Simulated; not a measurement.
# The (001) face of LiPb (slab Li2Pb3): surface electronic structure, part 2 of 3

Wanted: the bands by layer, the work function or ionisation potential, and valence spectra of the (001) face of LiPb (slab Li2Pb3).

DFT, PBEsol, plane-wave PAW, default files, scalar-relativistic (the session's first sound run).

So far, work function, upper face (eV): step 2 (relaxing the atoms) 4.10.

### Step 3. Layer-resolved bands, DOS and potential

The main run: bands along the zone's path, each state's share in the top and middle regions, the DOS and the planar potential.

Contents of input.yaml:

```yaml
crystal:
  lattice:
    - [3.5418427564, 0.0, 0.0]
    - [0.0, 3.5418427564, 0.0]
    - [0.0, 0.0, 21.0836855128]
  atoms:
    - { symbol: Pb, position: [1.0, 1.0, 0.6587419715] }
    - { symbol: Li, position: [0.5, 0.5, 0.5754656831] }
    - { symbol: Pb, position: [1.0, 1.0, 0.5] }
    - { symbol: Li, position: [0.5, 0.5, 0.4245343169] }
    - { symbol: Pb, position: [1.0, 1.0, 0.3412580285] }
kpoints:
  mp_grid: { grid: [10, 10, 1] }
scf:
  occupations: { method: fermi_dirac, width: 0.05 }
  n_extra_bands: 8
hamiltonian:
  xc: pbesol
  pseudopotentials: { kind: paw }
output:
  forces: true
  write_potential: true
  volumetric_format: []
  efg: { contact_densities: true }
  dos:
    projected: true
    de: 0.05
    e_range: [-30, 12]
    method: { smearing: { sigma: 0.15, scheme: gaussian } }
  eigenstates:
    kpoints:
      - [0.5, 0.5, 0.0]
      - [0.475, 0.475, 0.0]
      - [0.45, 0.45, 0.0]
      - [0.425, 0.425, 0.0]
      - [0.4, 0.4, 0.0]
      - [0.375, 0.375, 0.0]
      # [... 40 more points ...]
      - [0.5, 0.42857143, 0.0]
      - [0.5, 0.46428571, 0.0]
    e_range: [-8.0, 4.0]
    unfold:
      supercell_matrix: [[1, 0, 0], [0, 1, 0], [0, 0, 1]]
      layers:
        axis: 3
        edges: [0.14229, 0.437004, 0.458003, 0.541997, 0.562996, 0.85771]
```

Command:

```console
> dft run input.yaml --threads 2 --pin off --max-ram 4096MiB --backend cpu --events-out ev --progress --plain --runs-dir out
```

Numbers of over 12 decimals in the logs are rounded to 6 here.

Log:

```text
[...]
Pb: output.efg is read without spin–orbit coupling, which moves field gradients at and beside such atoms by some per cent and up to a factor of two; PAW files take it under magnetization.noncollinear and magnetization.spin_orbit
[...]
Crystal: 5 atoms, lattice volume = 264.487 Å³
Basis set: ecut = 420 eV, 5139 PW (Γ), exchange–correlation on 48×48×288 points (8 copies of the dense FFT grid, shifted against one another)
Bands: 32, of which v1, the nominal top of the filled ones, is band 24 counted from 1 (23 counted from 0)
Symmetry: 16 space group operations
[...]
k-points: 21 of 100
[...]
SCF iter   1: F=—  HF=-35671.138476 eV  |F-HF|=—  |Δ(HF+E_count)|=         —  Δρ=2.36e-3  dr2=2.06e-1  ethr=1.77e-3  ⟨swp⟩=10.9  Hψ=4022  notcnv=0  defer=6
[...]
SCF iter   7: F=-35671.113441 eV  HF=-35671.113441 eV  |F-HF|=2.71e-9  |Δ(HF+E_count)|=   7.01e-8  Δρ=1.24e-6  dr2=6.11e-9  ethr=2.08e-10  ⟨swp⟩=17.7  Hψ=6132  notcnv=0
SCF 1 converged in 7 iterations: F = -35671.113441 eV  dr2 = 6.11e-9
[...]
NSCF: frozen V_eff on 48 k-points
[...]
SCF converged after 7 iterations
Free energy (F): -35671.113441 eV
[...]
Internal energy: -35671.095508 eV  (E = F + TS)
E sigma→0 (E₀):  -35671.104475 eV
Entropy (-TS):   -0.017933 eV (-3.587 meV/atom)
Fermi energy:    1.670306 eV
[...]
--- Forces (eV/Å), atoms counted from 1 ---
  atom   1  Pb     0.00000000     0.00000000     0.01320399
  atom   2  Li     0.00000000     0.00000000    -0.01328478
  atom   3  Pb     0.00000000     0.00000000     0.00000000
  atom   4  Li     0.00000000     0.00000000     0.01328478
  atom   5  Pb     0.00000000     0.00000000    -0.01320399
  max |Σ_I F_I| component: 1.73e-18 eV/Å
--- PAW observables at the nuclei: V_zz in 10²¹ V/m², potentials from the cell's mean, atoms counted from 1 ---
  atom   1  Pb V_zz =   +18.856732   η = 0.0000   by run symmetry: allowed
            electrostatic potential = -17469.945707 V   contact ρ = 16511668.214305 e/Å³
  atom   2  Li V_zz =    -0.016401   η = 0.0000   by run symmetry: allowed
            electrostatic potential = -163.336403 V   contact ρ = 93.030937 e/Å³
  atom   3  Pb V_zz =   -11.450378   η = 0.0000   by run symmetry: allowed
            electrostatic potential = -17470.029843 V   contact ρ = 16511486.039015 e/Å³
  atom   4  Li V_zz =    -0.016401   η = 0.0000   by run symmetry: allowed
            electrostatic potential = -163.336403 V   contact ρ = 93.030937 e/Å³
  atom   5  Pb V_zz =   +18.856732   η = 0.0000   by run symmetry: allowed
            electrostatic potential = -17469.945707 V   contact ρ = 16511668.214305 e/Å³
--- Band table (eV; the first three rows and the last of 21) ---
  k-point 0: bands = [... 20 lower, -1.3054, 0.7940, 3.1329, 4.0846, 4.0846, 5.2236, 5.4226, 5.4226, ... 4 higher]
  k-point 1: bands = [... 20 lower, -1.2130, 0.9019, 3.0282, 3.2524, 4.2109, 4.2213, 4.9403, 5.4034, ... 4 higher]
  k-point 2: bands = [... 20 lower, -0.9537, 1.1313, 1.3410, 2.3403, 2.9855, 3.6122, 4.6203, 5.7056, ... 4 higher]
  k-point 20: bands = [... 20 lower, -0.9050, -0.9050, 0.3535, 0.3535, 1.2858, 1.2858, 1.8862, 4.0688, ... 4 higher]
```

Run time: 6 s. Hardware: 2 threads of AMD EPYC 9R45, shared host; peak memory 0.64 GiB.

Reading the cycles: dr2 is the Hartree energy of the density residual (eV), the measure of convergence; HF is the Harris–Foulkes estimate of the energy, which meets the free energy F at convergence.

This step gave:

* free energy: -35671.1134 eV
* energy at zero smearing: -35671.1045 eV
* smearing term TS: 0.01793 eV
* Fermi energy: 1.670 eV
* zero of energy: Fermi level
* share of occupied states in no projected shell: 0.0057 of the occupied states in the window
* DOS at the Fermi level: 2.272 states/eV/cell
* work function, upper face: 4.019 eV
* work function, lower face: 4.019 eV

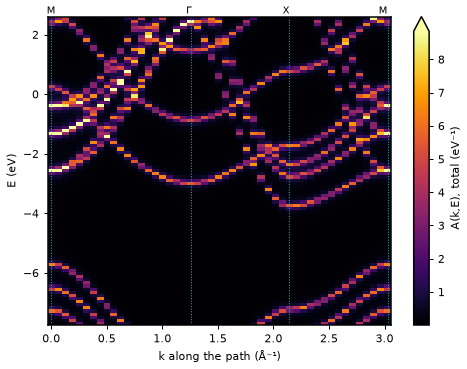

A(k,E), total over k along the path and E. Zero: Fermi level.

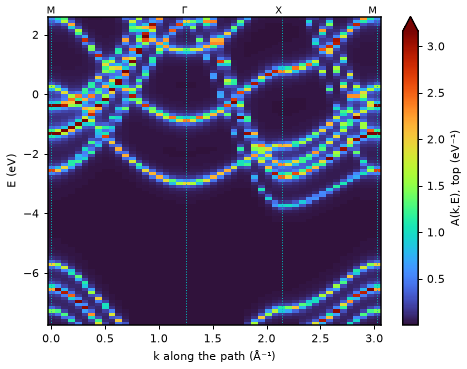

A(k,E), top over k along the path and E. Zero: Fermi level.

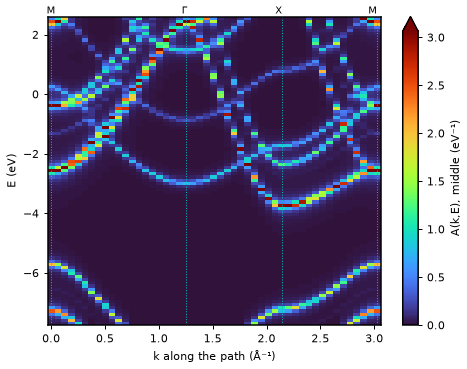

A(k,E), middle over k along the path and E. Zero: Fermi level.

Peaks of A(k,E) at the labelled points: for each region the eleven nearest the zero at most, each over 6 % of that point's highest, and the highest may be left out; weight and spread sum the levels within three half widths or 0.3 eV, so near peaks share levels. Peaks of the spectral function, the first 40 of 51 rows:

| point | weight on | E (eV) | A (1/eV) | weight near the peak | rms spread of levels (eV) |
| --- | --- | --- | --- | --- | --- |
| M | total | -7.26 | 6.221 | 1 | 0 |
| M | total | -6.52 | 6.398 | 1 | 0 |
| M | total | -5.72 | 6.25 | 1 | 0 |
| M | total | -2.58 | 12.65 | 2 | 0 |
| M | total | -1.32 | 12.75 | 2 | 0 |
| M | total | -0.38 | 12.72 | 2 | 0 |
| M | total | 0.22 | 6.439 | 1 | 0 |
| M | total | 2.4 | 6.631 | 2 | 0.131 |
| M | top | -7.26 | 1.466 | 0.234 | 0 |
| M | top | -6.52 | 3.133 | 0.492 | 0 |
| M | top | -5.72 | 1.935 | 0.309 | 0 |
| M | top | -2.58 | 2.625 | 0.414 | 0 |
| M | top | -1.32 | 6.13 | 0.964 | 0 |
| M | top | -0.38 | 4.514 | 0.709 | 0 |
| M | top | 0.22 | 2.199 | 0.341 | 0 |
| M | top | 2.4 | 0.459 | 0.522 | 0.079 |
| M | middle | -7.26 | 2.577 | 0.416 | 0 |
| M | middle | -5.72 | 1.971 | 0.317 | 0 |
| M | middle | -2.58 | 5.557 | 0.88 | 0 |
| M | middle | -0.38 | 3.237 | 0.511 | 0 |
| M | middle | 0.22 | 0.833 | 0.127 | 0 |
| M | middle | 2.4 | 4.657 | 0.785 | 0.067 |
| Γ | total | -2.98 | 6.327 | 1 | 0 |
| Γ | total | -0.88 | 6.344 | 1 | 0 |
| Γ | total | 1.46 | 6.398 | 1 | 0 |
| Γ | total | 2.42 | 12.62 | 2 | 0 |
| Γ | top | -2.98 | 2.151 | 0.34 | 0 |
| Γ | top | -0.88 | 2.981 | 0.47 | 0 |
| Γ | top | 1.46 | 2.171 | 0.34 | 0 |
| Γ | top | 2.42 | 2.661 | 0.421 | 0 |
| Γ | middle | -2.98 | 0.86 | 0.136 | 0 |
| Γ | middle | -0.88 | 0.334 | 0.052 | 0 |
| Γ | middle | 1.46 | 1.091 | 0.169 | 0 |
| Γ | middle | 2.42 | 5.345 | 0.85 | 0 |
| X | total | -7.22 | 6.352 | 1 | 0 |
| X | total | -3.74 | 6.313 | 1 | 0 |
| X | total | -2.76 | 6.479 | 1 | 0 |
| X | total | -2.36 | 6.389 | 1 | 0 |
| X | total | -1.74 | 6.401 | 1 | 0 |
| X | total | 0.8 | 6.355 | 1 | 0 |

The DOS has structure finer than the step of the table below, so its rows give means over 2 eV, whole bins alone (the curve runs from -18.8 to 3.73 eV). Peaks (eV: height): total -16.7: 81.9; Pb 6p -1.9: 3.24, -1.4: 2.56, -0.9: 2.89, 1.5: 2.91; Pb 6s -8.7: 2.08, -8.3: 2.06, -8.0: 2.02, -7.5: 1.74; Li 2s -10.0: 0.279, -9.5: 0.309, 2.7: 0.218, 3.5: 0.612.

* holds the states left over by the projection beside any projected weight of its own. Table of DOS by E, zero at the Fermi level; means over each step; values in states/eV/cell:

| E (eV) | total | Pb 6p | Pb 6s | Li 2s | Li 2p* | Pb 5d |
| --- | --- | --- | --- | --- | --- | --- |
| -16 | 14.9 | 0.0151 | 0.00561 | 0.00738 | 0 | 14.9 |
| -14 | 0 | 0 | 0 | 0 | 0 | 0 |
| -12 | 0 | 0 | 0 | 0 | 0 | 0 |
| -10 | 0.720 | 0.0614 | 0.488 | 0.168 | 0.00176 | 0.00134 |
| -8 | 1.92 | 0.238 | 1.63 | 0.0457 | 0.00621 | 0.00551 |
| -6 | 0.355 | 0.0301 | 0.324 | 1.1e-4 | 5.5e-4 | 3.7e-4 |
| -4 | 0.275 | 0.224 | 0.00808 | 0.0378 | 0.00482 | 5.9e-4 |
| -2 | 2.34 | 2.05 | 0.117 | 0.103 | 0.0610 | 0.00503 |
| 0 | 2.43 | 2.10 | 0.187 | 0.0522 | 0.0904 | 0.00575 |
| 2 | 2.15 | 1.80 | 0.105 | 0.0658 | 0.169 | 0.00399 |

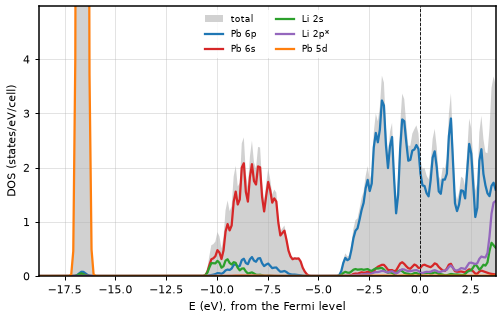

DOS, plotted against E. The peaks of deep states run off the scale.

Simulated valence spectra by photon energy, shown to 13 eV, since a deeper line would dwarf them at some energies; the 100 % can be that line's tail at the edge; this run's widths, added to any smearing of the DOS itself: Gaussian 0.3 eV, Lorentzian 0.2 eV plus 0.03 an eV of depth. Table of intensity by binding energy, zero at the Fermi level; values in % of the maximum within 13 eV:

| binding energy (eV) | 21.2 eV | 40.8 eV | 1486.7 eV | 5414.7 eV |
| --- | --- | --- | --- | --- |
| 0 | 48.9 | 24.0 | 41.0 | 40.6 |
| 2 | 96.5 | 41.3 | 79.3 | 80.6 |
| 4 | 5.84 | 10.3 | 12.9 | 9.95 |
| 6 | 5.99 | 13.7 | 27.4 | 24.4 |
| 8 | 30.5 | 28.1 | 98.4 | 98.6 |
| 10 | 9.54 | 33.6 | 48.8 | 39.1 |
| 12 | - | 63.5 | 56.8 | 31.9 |

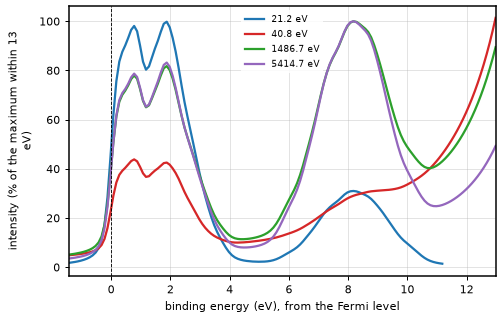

Intensity against binding energy.

Maxima picked by a test of local sharpness, so broad peaks and shoulders can be missing; peaks within 0.45 eV of a curve's cut are left out. Valence peaks, by row:

| photon energy (eV) | binding energy (eV) | height (% of the maximum within 13 eV) | main shell | its share (%) |
| --- | --- | --- | --- | --- |
| 21.2 | 8.15 | 30.99 | Pb 6s | 66.45 |
| 21.2 | 1.85 | 100 | Pb 6p | 96.16 |
| 21.2 | 0.75 | 98.08 | Pb 6p | 96.57 |
| 40.8 | 16.65 | 9264 | Pb 5d | 100 |
| 40.8 | 1.85 | 42.62 | Pb 6p | 78 |
| 40.8 | 0.8 | 43.84 | Pb 6p | 81.09 |
| 1487 | 16.65 | 8015 | Pb 5d | 99.98 |
| 1487 | 8.2 | 100 | Pb 6s | 74.64 |
| 1487 | 1.85 | 81.87 | Pb 6p | 81.03 |
| 1487 | 0.8 | 78.02 | Pb 6p | 79.82 |
| 5415 | 16.65 | 4362 | Pb 5d | 99.97 |
| 5415 | 8.15 | 100 | Pb 6s | 82.82 |
| 5415 | 1.85 | 83.3 | Pb 6p | 84.55 |
| 5415 | 0.8 | 78.79 | Pb 6p | 82.68 |

From the Fermi level. Planar mean, electrostatic potential against z:

| z (Å) | planar mean, electrostatic potential (eV) |
| --- | --- |
| 0 | 4.02 |
| 2 | 4.02 |
| 4 | 4.00 |
| 6 | 1.96 |
| 8 | -3.60 |
| 10 | -7.15 |
| 12 | -2.08 |
| 14 | -8.90 |
| 16 | 3.80 |
| 18 | 4.02 |
| 20 | 4.02 |

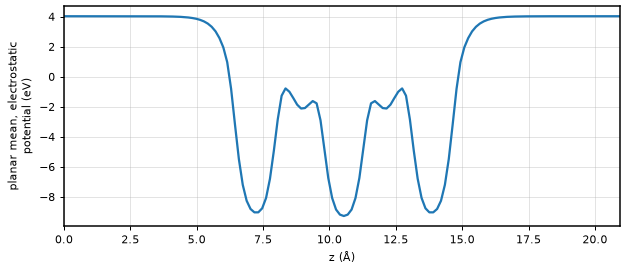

Planar mean, electrostatic potential, plotted against z.

The spectra weight each projected shell by its atomic cross section (Dirac–Hartree–Slater) and angular factor, for unpolarised light with the analyser at 54.7° from the beam. Broadening, on top of any smearing of the DOS itself: a Gaussian of 0.3 eV and a Lorentzian of 0.2 eV plus 0.03 times the binding energy (full widths), Fermi edge at 20 K. Each atom is damped by exp[−depth/(λ cos θ)], θ = 75° from the normal, λ from the universal curve. Curves are cut 10 eV under the photon energy, above any shell that the free atom's threshold puts out of reach, or at the lower edge of the window: 11.2 eV at 21.2 eV, 18.8 eV at 40.8 eV, 18.8 eV at 1486.7 eV and 18.8 eV at 5414.7 eV. A star in tables and legends marks shells that hold the states left over by the projection (0.6 % of the filled ones), a stand-in for orbitals that the files don't project on. Dipole terms alone, which is rough above 3 keV; no background, satellites or final-state effects.

Share of each shell in the spectrum's area (%), by photon energy:

| shell | 21.2 eV | 40.8 eV | 1486.7 eV | 5414.7 eV |
| --- | --- | --- | --- | --- |
| Pb 6s | 17.9 | 0.1 | 2.3 | 4.5 |
| Pb 6p | 79.1 | 0.9 | 1.9 | 3.5 |
| Pb 5d | 0.0 | 99.0 | 95.9 | 92.1 |
| Li 2s | 2.8 | 0.0 | 0.0 | 0.0 |

Regions along c: top from 11.9 to 18.1 Å, middle from 9.7 to 11.4 Å. The top region's edge passes close to a layer, so the weights are only a guide.

States with weight above 0.08 nearest the zero at M of the zone, within the window kept, -8.0 to 2.5 eV (levels that the program groups as degenerate share a row):

| E (eV) | weight, total | weight, top | weight, middle |
| --- | --- | --- | --- |
| -7.27 | 1.00 | 0.23 | 0.42 |
| -6.52 | 1.00 | 0.49 | 0.01 |
| -5.71 | 1.00 | 0.31 | 0.32 |
| -2.58 | 2.00 | 0.41 | 0.88 |
| -1.32 | 2.00 | 0.96 | 0.02 |
| -0.39 | 2.00 | 0.71 | 0.51 |
| 0.22 | 1.00 | 0.34 | 0.13 |
| 2.40 | 1.00 | 0.05 | 0.73 |

States with weight above 0.08 nearest the zero at Γ of the zone, within the window kept, -8.0 to 2.5 eV (levels that the program groups as degenerate share a row):

| E (eV) | weight, total | weight, top | weight, middle |
| --- | --- | --- | --- |
| -2.98 | 1.00 | 0.34 | 0.14 |
| -0.88 | 1.00 | 0.47 | 0.05 |
| 1.46 | 1.00 | 0.34 | 0.17 |
| 2.41 | 2.00 | 0.42 | 0.85 |

States with weight above 0.08 nearest the zero at X of the zone, within the window kept, -8.0 to 2.5 eV (levels that the program groups as degenerate share a row):

| E (eV) | weight, total | weight, top | weight, middle |
| --- | --- | --- | --- |
| -7.22 | 1.00 | 0.32 | 0.29 |
| -3.75 | 1.00 | 0.16 | 0.55 |
| -2.76 | 1.00 | 0.49 | 0.01 |
| -2.35 | 1.00 | 0.38 | 0.21 |
| -1.74 | 1.00 | 0.34 | 0.13 |
| 0.80 | 1.00 | 0.46 | 0.07 |

The largest force component on a free atom is 0.013 eV/Å, so the atoms are at rest for these settings too. The work function differs by 0.08 eV from that of the relaxation's coarser mesh, a measure of the mesh error. At the Fermi level the DOS is 2.27 states/eV a cell, and on the broadened curves Pb 6p holds 88 % of the total there.

### Step 4. With spin–orbit coupling

This step: DFT, PBEsol, plane-wave PAW, default files, with spin-orbit coupling.

Spin–orbit coupling splits and shifts levels of heavy atoms, so the bands are solved again with spinors.

Contents of input.yaml:

```yaml
crystal:
  lattice:
    - [3.5418427564, 0.0, 0.0]
    - [0.0, 3.5418427564, 0.0]
    - [0.0, 0.0, 21.0836855128]
  atoms:
    - { symbol: Pb, position: [1.0, 1.0, 0.6587419715] }
    - { symbol: Li, position: [0.5, 0.5, 0.5754656831] }
    - { symbol: Pb, position: [1.0, 1.0, 0.5] }
    - { symbol: Li, position: [0.5, 0.5, 0.4245343169] }
    - { symbol: Pb, position: [1.0, 1.0, 0.3412580285] }
kpoints:
  mp_grid: { grid: [10, 10, 1] }
  band_path:
    path: [[0.5, 0.5, 0.0], [0.0, 0.0, 0.0], [0.5, 0.0, 0.0], [0.5, 0.5, 0.0]]
    npoints: 20
scf:
  occupations: { method: fermi_dirac, width: 0.05 }
  n_extra_bands: 16
hamiltonian:
  xc: pbesol
  pseudopotentials: { kind: paw_fr }
output:
  forces: true
  write_potential: true
  volumetric_format: []
  fatbands: true
magnetization:
  noncollinear: true
  spin_orbit: true
```

Log:

```text
[...]
non-collinear run that drives no moment, with spin-orbit: no starting moment large enough to seed its density (crystal.atoms[].spin), no starting occupations that ask for one, no magnetisation constraint and no magnetic field, so the semilocal B_xc is pinned to zero
Crystal: 5 atoms, lattice volume = 264.487 Å³
Basis set: ecut = 420 eV, 5139 PW (Γ), exchange–correlation on 48×48×288 points (8 copies of the dense FFT grid, shifted against one another)
Bands: 64, of which v1, the nominal top of the filled ones, is band 48 counted from 1 (47 counted from 0)
Symmetry: 16 space group operations + 16 with time reversal
[...]
k-points: 21 of 100
Projection manifold: j_resolved (fully-relativistic pseudo-atomic orbitals)
[...]
SCF iter   1: F=—  HF=-35785.362734 eV  |F-HF|=—  |Δ(HF+E_count)|=         —  Δρ=1.08e-2  dr2=4.03e0  dr2_m=0.00e0 (ungated)  ethr=3.10e-3  |M|=0.00e0 ∫|m|=0.00e0 μB  |m|>n=0.0e0 m-floor=0.0e0 τ_xc=0.0e0  β_m=1.00  ⟨swp⟩=10.0  Hψ=4000  notcnv=0  defer=36
[...]
spin=Noncollinear: LDOS preconditioning applied to the charge; magnetization (m_x, m_y, m_z) channels mix plain (no charge-response kernel on spin).
SCF iter   2: F=—  HF=-35784.822546 eV  |F-HF|=—  |Δ(HF+E_count)|=   5.40e-1  Δρ=9.48e-3  dr2=3.77e-1  dr2_m=0.00e0 (ungated)  ethr=3.10e-3  |M|=0.00e0 ∫|m|=0.00e0 μB  |m|>n=0.0e0 m-floor=0.0e0 τ_xc=0.0e0  β_m=0.88  ⟨swp⟩=3.8  Hψ=1431  notcnv=0  defer=156
[...]
SCF iter   8: F=-35784.740030 eV  HF=-35784.740030 eV  |F-HF|=4.05e-9  |Δ(HF+E_count)|=   5.82e-8  Δρ=1.74e-6  dr2=1.12e-8  dr2_m=0.00e0 (ungated)  ethr=2.08e-10  |M|=0.00e0 ∫|m|=0.00e0 μB  |m|>n=0.0e0 m-floor=0.0e0 τ_xc=0.0e0  ⟨swp⟩=21.6  Hψ=6390  notcnv=0
SCF 1 converged in 8 iterations: F = -35784.740030 eV  dr2 = 1.12e-8
[...]
SCF converged after 8 iterations
Magnetization: |M| = 0.0000 μB,  M = (+0.0000, +0.0000, +0.0000) μB
Absolute magnetization: 0.0000 μB (∫|m|)
  site 0: m = (+0.0000, +0.0000, +0.0000) μB, |m| = 0.0000 μB  (R = 1.26 Å)
  site 1: m = (+0.0000, +0.0000, +0.0000) μB, |m| = 0.0000 μB  (R = 1.22 Å)
  site 2: m = (+0.0000, +0.0000, +0.0000) μB, |m| = 0.0000 μB  (R = 1.22 Å)
  site 3: m = (+0.0000, +0.0000, +0.0000) μB, |m| = 0.0000 μB  (R = 1.22 Å)
  site 4: m = (+0.0000, +0.0000, +0.0000) μB, |m| = 0.0000 μB  (R = 1.26 Å)
Free energy (F): -35784.740030 eV
[...]
Internal energy: -35784.721462 eV  (E = F + TS)
E sigma→0 (E₀):  -35784.730746 eV
Entropy (-TS):   -0.018567 eV (-3.713 meV/atom)
Fermi energy:    1.823567 eV
[...]
--- Forces (eV/Å), atoms counted from 1 ---
  atom   1  Pb     0.00000000     0.00000000     0.06952822
  atom   2  Li    -0.00000000     0.00000000     0.01667724
  atom   3  Pb     0.00000000     0.00000000     0.00000000
  atom   4  Li     0.00000000     0.00000000    -0.01667724
  atom   5  Pb     0.00000000     0.00000000    -0.06952822
  max |Σ_I F_I| component: 1.14e-28 eV/Å
--- Band table (eV; the first three rows and the last of 21) ---
  k-point 0: bands = [... 44 lower, 2.5591, 2.5591, 3.8385, 3.8385, 4.5113, 4.5113, 4.6705, 4.6705, ... 12 higher]
  k-point 1: bands = [... 44 lower, 2.3329, 2.3329, 3.4651, 3.4651, 3.9826, 3.9826, 4.3279, 4.3279, ... 12 higher]
  k-point 2: bands = [... 44 lower, 1.0952, 1.0952, 2.3774, 2.3774, 2.8636, 2.8636, 3.4883, 3.4883, ... 12 higher]
  k-point 20: bands = [... 44 lower, -0.2679, -0.2679, 0.2527, 0.2527, 0.7686, 0.7686, 1.8010, 1.8010, ... 12 higher]
```

Elapsed: 65 s, on 2 threads; peak memory 1.4 GiB; 2.1 min of CPU time.

This step gave:

```
free energy               : -35784.7400 eV
energy at zero smearing   : -35784.7307 eV
smearing term TS          : 0.01857 eV
Fermi energy              : 1.824 eV
work function, upper face : 3.858 eV
work function, lower face : 3.858 eV
```

(Part 2 of 3 ends here.)

[Logs are printed without paths, hosts, clocks, repeated set-up lines and the standing remarks that a program may print on its own settings, such as how far it seeks lower states.]

[Hosts, paths, dates, database ids (printed as entryN), source tags and the programs' standing remarks are cut or masked in the printed files.]

[Maps of the electrostatic potential energy from the program leave out the sawtooth potential of an applied field or a dipole correction, so their vacuum need not be flat; work functions include it.]
